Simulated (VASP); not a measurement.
# BaTiO3: structure and properties in VASP, part 6 of 7

How well does r2SCAN reproduce what experiment finds for BaTiO3? The cell is relaxed first, and properties follow on it. Left out of this account: 1 further run (core levels: core levels are not valid at this level). The start is a cell from a database of measured crystal structures.

VASP 6.6.1, plane waves and PAW; the level of theory is named at each step.

So far, gap on the k-mesh (eV): step 2 (relaxing cell and atoms (r2SCAN)) 2.37; step 3 (second relaxation) 2.37; step 4 (density, ELF and potential (r2SCAN)) 2.37; step 6 (total and projected DOS (r2SCAN)) 2.29; step 8 (independent-particle dielectric function (r2SCAN)) 2.29. The relaxed cell has a = 3.987, c = 4.119 Å (conventional setting).

### 11. A semilocal run for the hybrid's start

This step: r2SCAN; plane waves and PAW (Ba_sv, Ti_sv, O) (VASP 6.6.1).

A hybrid converges badly from random orbitals, so a cheap semilocal run writes a WAVECAR on the same mesh first.

INCAR reads:

```
SYSTEM = BaTiO3
PREC = Accurate
ENCUT = 520
EDIFF = 1E-05
NELM = 100
ISMEAR = 0
SIGMA = 0.05
LREAL = .FALSE.
ALGO = Normal
METAGGA = R2SCAN
LASPH = .TRUE.
NBANDS = 26
LORBIT = 11
LWAVE = .TRUE.
LCHARG = .FALSE.
KPAR = 4
```

POSCAR reads:

```
BaTiO3
1.0
    3.9873869246      0.0000000000      0.0000000000
    0.0000000000      3.9873869246      0.0000000000
    0.0000000000      0.0000000000      4.1187101708
Ba Ti O
1 1 3
Direct
    0.0000000000      0.0000000000      0.0066704939
    0.5000000000      0.5000000000      0.5251820461
    0.5000000000      0.5000000000      0.9706868149
    0.5000000000      0.0000000000      0.4872303225
    0.0000000000      0.5000000000      0.4872303225
```

KPOINTS reads:

```
Automatic mesh
0
Gamma
4 4 4
0 0 0
```

Potentials, in the order of the species: Ba_sv, Ti_sv and O (PBE family, release 64).

Launch:

```sh
$ mpirun -np 4 vasp_std
```

What it wrote:

```text
[... set-up lines as in an earlier step ...]
 entering main loop
       N       E                     dE             d eps       ncg     rms          rms(c)
DAV:   1     0.409594734672E+03    0.40959E+03   -0.21894E+04   936   0.171E+03
DAV:   2    -0.474265125865E+02   -0.45702E+03   -0.44190E+03  1096   0.468E+02
DAV:   3    -0.946307702494E+02   -0.47204E+02   -0.46957E+02  1344   0.146E+02
DAV:   4    -0.969825840464E+02   -0.23518E+01   -0.23474E+01  1400   0.284E+01
DAV:   5    -0.970558998630E+02   -0.73316E-01   -0.73295E-01  1330   0.380E+00    0.231E+01
DAV:   6    -0.735691313421E+02    0.23487E+02   -0.44502E+01  1346   0.740E+01    0.669E+00
DAV:   7    -0.742142478402E+02   -0.64512E+00   -0.48624E+00  1168   0.141E+01    0.507E+00
DAV:   8    -0.742332493980E+02   -0.19002E-01   -0.40580E-01  1260   0.555E+00    0.183E+00
DAV:   9    -0.742619972556E+02   -0.28748E-01   -0.11934E-01  1196   0.277E+00    0.643E-01
DAV:  10    -0.742700036536E+02   -0.80064E-02   -0.11699E-01  1056   0.191E+00    0.858E-01
DAV:  11    -0.742618850005E+02    0.81187E-02   -0.74577E-02  1306   0.242E+00    0.338E-01
DAV:  12    -0.742600601700E+02    0.18248E-02   -0.47867E-03  1236   0.649E-01    0.892E-02
DAV:  13    -0.742599671621E+02    0.93008E-04   -0.93429E-04  1300   0.243E-01    0.322E-02
DAV:  14    -0.742599496068E+02    0.17555E-04   -0.10218E-04  1160   0.729E-02    0.992E-03
DAV:  15    -0.742599512639E+02   -0.16571E-05   -0.36371E-06   584   0.182E-02
   1 F= -.74259951E+02 E0= -.74259951E+02  d E =-.156641E-21
 writing wavefunctions
```

The job ended after 29 s (4 MPI ranks of Intel Xeon Platinum 8488C (Sapphire Rapids), shared host; peak memory 0.75 GiB).

From OUTCAR (step 11):

```text
   NELECT =      40.0000    total number of electrons

 E-fermi :   3.8458

 k-point     1 :       0.0000    0.0000    0.0000
  band No.  band energies     occupation
    ...
     16       1.9723      2.00000
     17       2.2340      2.00000
     18       2.8288      2.00000
     19       3.0312      2.00000
     20       3.0312      2.00000
     21       5.6928      0.00000
     22       6.1291      0.00000
     23       6.1291      0.00000
     24       7.7994      0.00000
     25       7.9701      0.00000
    ...

  Total        0.0079046      0.0079046      0.0318123      0.0000000     -0.0000000      0.0000000
  in kB        0.1933991      0.1933991      0.7783377      0.0000000     -0.0000000      0.0000000
  external PRESSURE =       0.3883786 kB  Pullay stress =       0.0000000 kB

 POSITION                                       TOTAL-FORCE (eV/Angst)
 -----------------------------------------------------------------------------------
      0.00000      0.00000      0.02747         0.000000     -0.000000      0.009923
      1.99369      1.99369      2.16307         0.000000      0.000000      0.045601
      1.99369      1.99369      3.99798         0.000000      0.000000     -0.018495
      1.99369      0.00000      2.00676         0.000000     -0.000000     -0.018514
      0.00000      1.99369      2.00676        -0.000000     -0.000000     -0.018514
 -----------------------------------------------------------------------------------
    total drift:                                0.000000      0.000000      0.012858

  FREE ENERGIE OF THE ION-ELECTRON SYSTEM (eV)
  ---------------------------------------------------
  free  energy   TOTEN  =       -74.2599512639 eV

  energy  without entropy=      -74.2599512639  energy(sigma->0) =      -74.25995126

[... 7 parts as in an earlier step ...]

[... 10 further parts left out ...]
```

This step gave:

- SCF cycles: 15
- bands: 26
- irreducible k-points: 18
- free energy (TOTEN): -74.2600 eV
- Fermi energy: 3.846 eV
- pressure: 0.03884 GPa
- gap on the k-mesh: 2.173 eV
- least direct gap on the k-mesh: 2.662 eV

The run ends at a pressure of 0.04 GPa, with forces up to 0.046 eV/Å.

### 12. Band structure (HSE06)

This step: HSE06; plane waves and PAW (Ba_sv, Ti_sv, O) (VASP 6.6.1).

HSE06 mixes in a quarter of exact exchange at short range, at far higher cost; in semiconductors this cures much of the gap error, while metals seldom gain.

INCAR reads:

```
SYSTEM = BaTiO3
PREC = Accurate
ENCUT = 520
EDIFF = 1E-06
NELM = 100
ISMEAR = 0
SIGMA = 0.05
LREAL = .FALSE.
ALGO = Normal
LHFCALC = .TRUE.
AEXX = 0.25
GGA = PE
HFSCREEN = 0.2
LASPH = .TRUE.
NBANDS = 26
PRECFOCK = Fast
LORBIT = 11
LWAVE = .FALSE.
LCHARG = .FALSE.
KPAR = 4
```

POSCAR is that of step 11.

KPOINTS is that of step 11.

KPOINTS_OPT reads:

```
Line mode
6
Line-mode
Reciprocal
  0.00000000   0.00000000   0.00000000 GAMMA
  0.00000000   0.50000000   0.00000000 X

  0.00000000   0.50000000   0.00000000 X
  0.50000000   0.50000000   0.00000000 M

  0.50000000   0.50000000   0.00000000 M
  0.00000000   0.00000000   0.00000000 GAMMA

  0.00000000   0.00000000   0.00000000 GAMMA
  0.00000000   0.00000000   0.50000000 Z

  0.00000000   0.00000000   0.50000000 Z
  0.00000000   0.50000000   0.50000000 R

  0.00000000   0.50000000   0.50000000 R
  0.50000000   0.50000000   0.50000000 A

  0.50000000   0.50000000   0.50000000 A
  0.00000000   0.00000000   0.50000000 Z

  0.00000000   0.50000000   0.00000000 X
  0.00000000   0.50000000   0.50000000 R

  0.50000000   0.50000000   0.00000000 M
  0.50000000   0.50000000   0.50000000 A
```

The run starts from files that an earlier step left in the folder.

Launch:

```sh
$ mpirun -np 4 vasp_std
```

What it wrote:

```text
[banner, memory and clock lines left out]
running    4 mpi-ranks, on    1 nodes
 distrk:  each k-point on    1 cores,    4 groups
 distr:  one band on    1 cores,    1 groups

 POSCAR found type information on POSCAR BaTiO
 POSCAR found :  3 types and       5 ions
 LDA part: xc-table for (Slater+PW92), standard interpolation
 found WAVECAR, reading the header
 POSCAR, INCAR and KPOINTS ok, starting setup
 FFT: planning ... GRIDC
 FFT: planning ... GRID_SOFT
 FFT: planning ... GRID
 reading WAVECAR
 the WAVECAR file was read successfully
 initial charge from wavefunction
 entering main loop
       N       E                     dE             d eps       ncg     rms          rms(c)
DAV:   1    -0.485774857116E+02   -0.48577E+02   -0.14218E+00   960   0.117E+01    0.250E+00
DAV:   2    -0.485255390532E+02    0.51947E-01   -0.18358E-01  1012   0.573E+00    0.916E-01
DAV:   3    -0.485293785865E+02   -0.38395E-02   -0.23399E-02  1308   0.111E+00    0.544E-01
DAV:   4    -0.485286768036E+02    0.70178E-03   -0.10454E-02  1322   0.829E-01    0.322E-01
DAV:   5    -0.485291494477E+02   -0.47264E-03   -0.84795E-04  1392   0.240E-01    0.189E-01
DAV:   6    -0.485292377076E+02   -0.88260E-04   -0.34609E-04  1404   0.132E-01    0.121E-01
DAV:   7    -0.485292911101E+02   -0.53403E-04   -0.67437E-05  1216   0.877E-02    0.778E-02
DAV:   8    -0.485293150923E+02   -0.23982E-04   -0.17542E-05  1228   0.397E-02    0.485E-02
DAV:   9    -0.485293250533E+02   -0.99609E-05   -0.55556E-06  1210   0.187E-02    0.296E-02
DAV:  10    -0.485293297292E+02   -0.46759E-05   -0.21613E-06   880   0.108E-02    0.184E-02
DAV:  11    -0.485293318239E+02   -0.20947E-05   -0.77782E-07   748   0.705E-03    0.115E-02
DAV:  12    -0.485293327186E+02   -0.89473E-06   -0.38682E-07   546   0.461E-03
   1 F= -.48529333E+02 E0= -.48529333E+02  d E =-.315985E-15
 Start KPOINTS_OPT (optional k-point list driver)
k-point batch [1-18\54]
       N       E                     dE             ncg
DAV:   1     0.506031401759E+03   -0.13562E+05      936
DAV:   2    -0.746387247958E+04   -0.79699E+04     1002
DAV:   3    -0.866412294569E+04   -0.12003E+04     1394
DAV:   4    -0.879095007570E+04   -0.12683E+03     1156
DAV:   5    -0.879613481810E+04   -0.51847E+01     1410
DAV:   6    -0.879629314599E+04   -0.15833E+00     1272
DAV:   7    -0.879629584206E+04   -0.26961E-02     1408
DAV:   8    -0.879629589051E+04   -0.48453E-04     1192
DAV:   9    -0.879629589153E+04   -0.10173E-05      804
DAV:  10    -0.879629589161E+04   -0.75852E-07      714
[...]
k-point batch [37-54\54]
       N       E                     dE             ncg
DAV:   1     0.523314565964E+03   -0.22392E+05      936
DAV:   2    -0.755033491362E+04   -0.80736E+04      994
DAV:   3    -0.877175187818E+04   -0.12214E+04     1410
DAV:   4    -0.888531467142E+04   -0.11356E+03     1230
DAV:   5    -0.888987089282E+04   -0.45562E+01     1414
DAV:   6    -0.888997705262E+04   -0.10616E+00     1272
DAV:   7    -0.888997875173E+04   -0.16991E-02     1374
DAV:   8    -0.888997878304E+04   -0.31310E-04     1198
DAV:   9    -0.888997878370E+04   -0.66027E-06      840
```

It took 30 min on 4 MPI ranks; peak memory 1.4 GiB; 2 h of CPU time.

Parts of OUTCAR (step 12):

```text
   k-points           NKPTS =     18   k-points in BZ     NKDIM =     64   number of bands    NBANDS=     26

   NELECT =      40.0000    total number of electrons

  exchange ACFDT corr.  =         0.00000000  see jH, gK, PRB 81, 115126

 E-fermi :   3.0426

 k-point     1 :       0.0000    0.0000    0.0000
  band No.  band energies     occupation
    ...
     16       1.1593      2.00000
     17       1.4423      2.00000
     18       2.0904      2.00000
     19       2.3126      2.00000
     20       2.3126      2.00000
     21       6.0146      0.00000
     22       6.4632      0.00000
     23       6.4632      0.00000
     24       8.2065      0.00000
     25       8.3637      0.00000
    ...

 POSITION                                       TOTAL-FORCE (eV/Angst)
 -----------------------------------------------------------------------------------
      0.00000      0.00000      0.02747         0.000000      0.000000      0.025886
      1.99369      1.99369      2.16307        -0.000000     -0.000000      0.359310
      1.99369      1.99369      3.99798        -0.000000      0.000000     -0.395039
      1.99369      0.00000      2.00676        -0.000000      0.000000      0.004922
      0.00000      1.99369      2.00676        -0.000000      0.000000      0.004922
 -----------------------------------------------------------------------------------
    total drift:                                0.000002      0.000003      0.001624

  FREE ENERGIE OF THE ION-ELECTRON SYSTEM (eV)
  ---------------------------------------------------
  free  energy   TOTEN  =       -48.5293327186 eV

  energy  without entropy=      -48.5293327186  energy(sigma->0) =      -48.52933272

[... 7 parts as in an earlier step ...]

[... 9 further parts left out ...]
```

This step gave:

| Property | Result |
| --- | --- |
| SCF cycles | 12 |
| free energy (TOTEN) | -48.53 eV |
| Fermi energy | 3.043 eV |
| least gap on mesh and path | 3.236 eV |
| least direct gap on mesh and path | 3.702 eV |

Electronic bands along the path, in eV, zero at the valence-band top; v1 is the highest filled band, c1 the lowest empty one:

```
    point     v4     v3     v2     v1    c1    c2    c3    c4
        Γ  -1.34  -0.69  -0.47  -0.47  3.24  3.69  3.69  5.43
        X  -2.04  -1.79  -1.40  -1.21  3.81  5.10  5.16  5.49
        M  -2.15  -1.16  -1.16  -0.07  5.20  5.20  5.67  5.81
        Γ  -1.34  -0.69  -0.47  -0.47  3.24  3.69  3.69  5.43
        Z  -2.19  -2.06  -0.77  -0.77  3.39  5.08  5.08  5.43
        R  -2.00  -1.13  -1.08  -0.39  5.10  5.14  5.50  6.32
        A  -2.70  -0.32  -0.32   0.00  5.77  5.77  5.88  7.82
        Z  -2.19  -2.06  -0.77  -0.77  3.39  5.08  5.08  5.43
jump to X  -2.04  -1.79  -1.40  -1.21  3.81  5.10  5.16  5.49
        R  -2.00  -1.13  -1.08  -0.39  5.10  5.14  5.50  6.32
jump to M  -2.15  -1.16  -1.16  -0.07  5.20  5.20  5.67  5.81
        A  -2.70  -0.32  -0.32   0.00  5.77  5.77  5.88  7.82
```

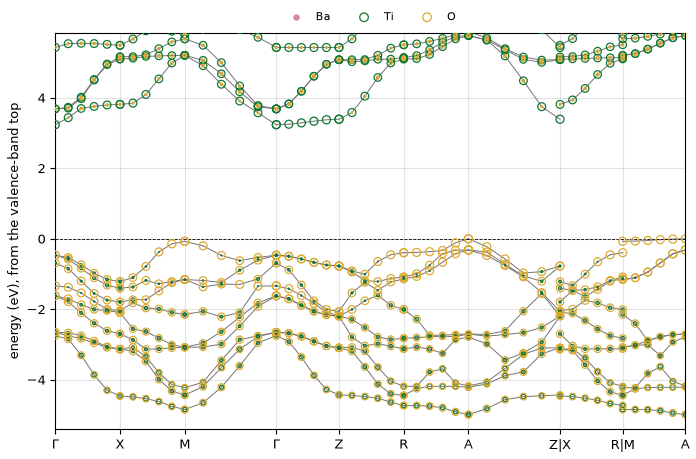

Electronic bands along the path; dots are coloured as in the legend, and their area grows with the weight.

Force by atom:

```
atom  x (eV/Å)  y (eV/Å)  z (eV/Å)   size
 Ba1     0.000     0.000     0.026  0.026
 Ti2     0.000     0.000     0.359  0.359
  O3     0.000     0.000    -0.395  0.395
  O4     0.000     0.000     0.005  0.005
  O5     0.000     0.000     0.005  0.005
```

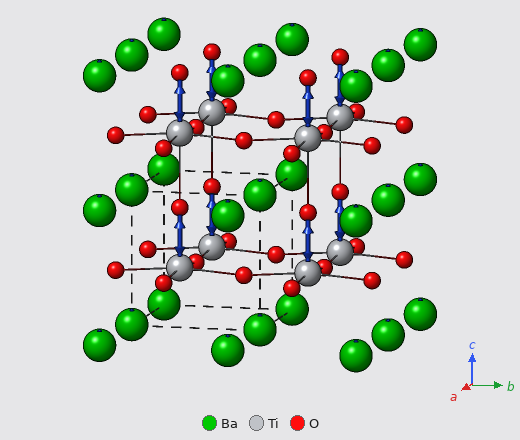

Force as arrows, the longest 0.395 eV/Å. 2×2×2 cells are drawn. Some periodic images of atoms are drawn too.

The gap moves by +1.06 eV against r2SCAN, which ran on another mesh.

(Part 6 of 7 ends here.)

[Lines on the potential files, build, host, timing and source positions are cut from VASP's logs without a mark.]

[Logs are printed without paths, hosts, clocks, repeated set-up lines and the standing remarks that a program may print on its own settings, such as how far it seeks lower states.]

[Hosts, paths, dates, database ids (printed as entryN), source tags and the programs' standing remarks are cut or masked in the printed files.]

[A measured line is paired with the nearest computed mode of its activity, which favours agreement.]

[In band tables of VASP the shares of atoms and orbitals are scaled to a sum of 1 inside the atoms' spheres.]
